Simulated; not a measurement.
# How the atoms of MgS vibrate

MgS (space group P6₃mc, No. 186), a = 3.984 Å and c = 6.356 Å. Drawn are three of the zone-centre modes. The arrows give direction and relative size of each atom's displacement. Modes computed with LDA by linear response (a plane-wave cutoff of 420 eV and 6 × 6 × 4 k-points).

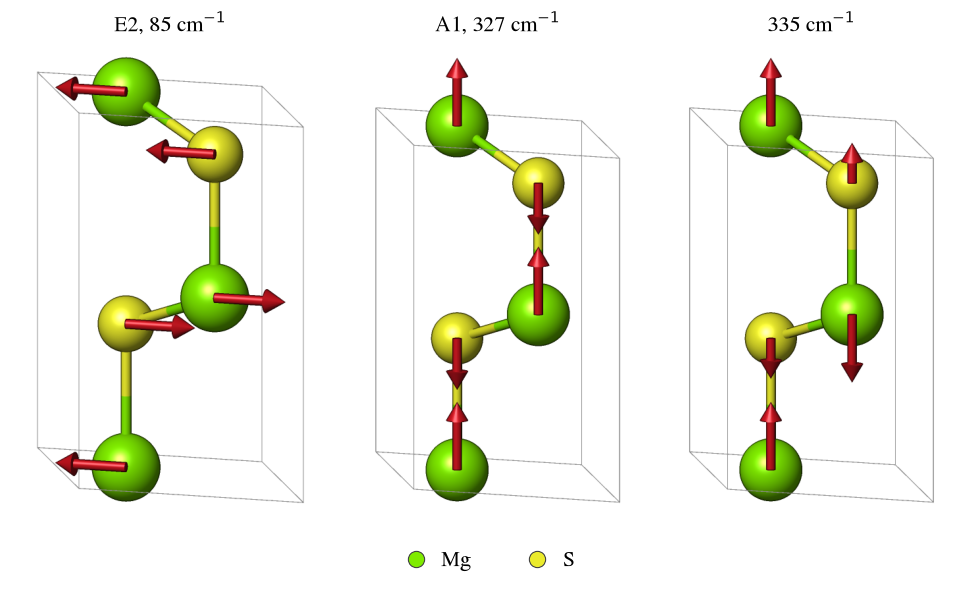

The E2 mode at 85 cm⁻¹ is twofold, so the motion can also point elsewhere; in it S has 56 % of the kinetic energy. It absorbs no infrared light. The A1 mode at 327 cm⁻¹: Mg has 57 % of the kinetic energy. The mode at 335 cm⁻¹: Mg has 68 % of the kinetic energy. It absorbs no infrared light. The electric field that a polar vibration sets up near the zone centre splits off a longitudinal mode at a higher frequency, which isn't drawn here.

MgS normally takes another structure (Fm3̄m).

Run time: 27 s on 4 threads of Arm Neoverse V1, shared host (DFPT phonons, LDA, MgS, 4 atoms, k-mesh 6×6×4, cutoff 420 eV).
